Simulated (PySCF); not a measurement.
# C5H9NO: NMR shifts

Wanted: the NMR shifts of C5H9NO (`C=CC(=O)N(C)C`), by calculation.

The runs use PySCF 2.14.0, with density-fitted response routines of our own; the level of theory stands in each step. All values are computed, except where a source is named. Atoms are numbered from 0 throughout.

**1. The starting structure**

16 atoms, charge 0, multiplicity 1; geometry from: GFN2-xTB.

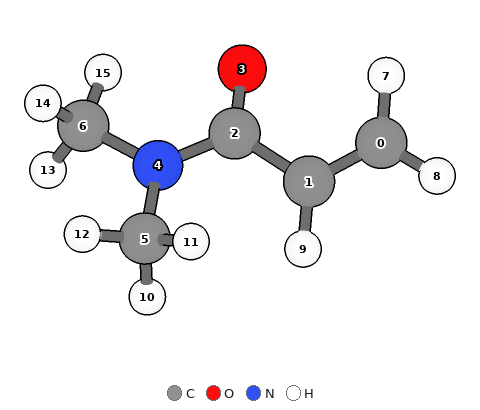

As it starts; carbon grey, oxygen red, nitrogen blue, hydrogen white, atoms numbered.

**2. Shielding tensors: PBE0/pcSseg-1**

Job settings and geometry (Å):

```
{"job": {"kind": "nmr", "xc": "PBE0", "basis": "pcSseg-1"}, "charge": 0, "multiplicity": 1}
C      2.714755    -0.722605    -0.326131
C      1.479365    -0.370495    -0.645222
C      0.648966     0.417802     0.305572
O      1.152862     1.170666     1.122164
N     -0.696832     0.263416     0.206809
C     -1.350428    -0.664069    -0.684328
C     -1.562088     1.084107     1.020987
H      3.117152    -0.470415     0.641270
H      3.355989    -1.263118    -1.001958
H      1.061572    -0.596456    -1.615216
H     -1.500368    -0.229923    -1.678964
H     -0.776759    -1.584760    -0.778794
H     -2.327078    -0.915204    -0.271358
H     -2.214683     1.692001     0.390089
H     -2.176114     0.463394     1.677526
H     -0.933909     1.734602     1.626144
```

Method: GIAO PBE0/pcSseg-1 NMR shielding, non-relativistic, gas phase.

Predict these results of the whole session: 13C shifts against TMS (PBE0/pcSseg-1); 1H shifts against TMS (PBE0/pcSseg-1, means over atoms taken as alike); 17O shifts against H2O (PBE0/pcSseg-1); 15N shifts against NH3 (PBE0/pcSseg-1).

As calculated:

```
                                                              quantity                                                  value
                                13C shifts against TMS (PBE0/pcSseg-1)                    168.4, 137.0, 136.7, 37.7, 35.3 ppm
1H shifts against TMS (PBE0/pcSseg-1, means over atoms taken as alike)                       6.72, 6.62, 6.01, 3.19, 3.05 ppm
                                17O shifts against H2O (PBE0/pcSseg-1)                                              399.9 ppm
                                15N shifts against NH3 (PBE0/pcSseg-1)                                              114.6 ppm
                              measured, and computed on the same scale  H9 δ 6.64, 6.62; H8 δ 5.55, 6.01; H7 δ 6.12, 6.72 ppm
```

What this shows: The most deshielded carbon is C2 (amide carbonyl carbon), at 168.4 ppm: it is a carbonyl in resonance with an O or N lone pair, the region of acids, esters and amides. At PBE0/pcSseg-1: Shielding is most anisotropic at O3 (span 689 ppm, paramagnetic term -466 ppm). 3 measured 1H shifts can be compared: mean absolute error 0.36 ppm, mean signed error +0.35 ppm. Vibration, temperature and solvent are missing from the calculation, and it holds one conformer, so part of the miss against the measured shifts is not the functional's.

**Sources of the measured values.**

From Pretsch, Buehlmann, Badertscher, Structure Determination of Organic Compounds, 4th ed. (2009), for a solution: 1H shift of H9 against TMS 6.64 ppm; 1H shift of H8 against TMS 5.55 ppm; 1H shift of H7 against TMS 6.12 ppm.

Cost: the PBE0/pcSseg-1 NMR shielding run behind this (16 atoms in its input) took 25 s on one thread (processor not recorded).
